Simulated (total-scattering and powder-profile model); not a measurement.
# Pair distribution function of Na₂RuO₃

Na₂RuO₃ in the monoclinic space group C2/m; a = 5.356 Å, b = 9.410 Å, c = 5.565 Å and β = 109.0° (computed by DFT). G(r) = 4πr(ρ(r) − ρ₀) was simulated for X-rays from the atoms' positions and thermal motion, cut at Q = 27 Å⁻¹ as a measurement would be.

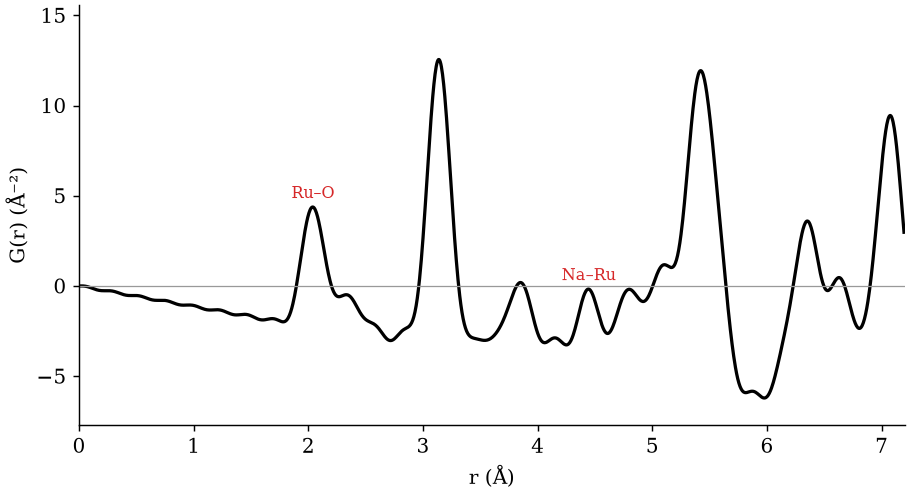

Ru–O pairs make the first peak, at 2.04 Å. In the structure Ru has six O neighbours at 1.98 to 2.08 Å. Na–O pairs at 2.23 to 2.49 Å lie under the same peak or beside it. Next come O–O pairs at 2.61 to 2.66 Å. With X-rays a pair counts by the product of its electrons: Ru–Ru weighs 30 times as much as O–O. Below the first distance there are no pairs, so G(r) falls along −4πρ₀r, here with ρ₀ = 0.090 atoms/Å³; the ripples on that line and between the peaks come from the cut at Q = 27 Å⁻¹.

| pair | distance (Å) | neighbours per first atom |
| --- | --- | --- |
| Ru–O | 1.98 to 2.08 | 6 |
| Na–O | 2.23 to 2.49 | 6 |
| O–O | 2.61 to 2.66 | 1 |
| O–O | 2.92 to 3.02 | 6 |
| Na–Na | 2.99 to 3.21 | 7.5 |
| Na–Ru | 3.10 to 3.24 | 4.5 |
| Ru–Ru | 3.11 | 3 |
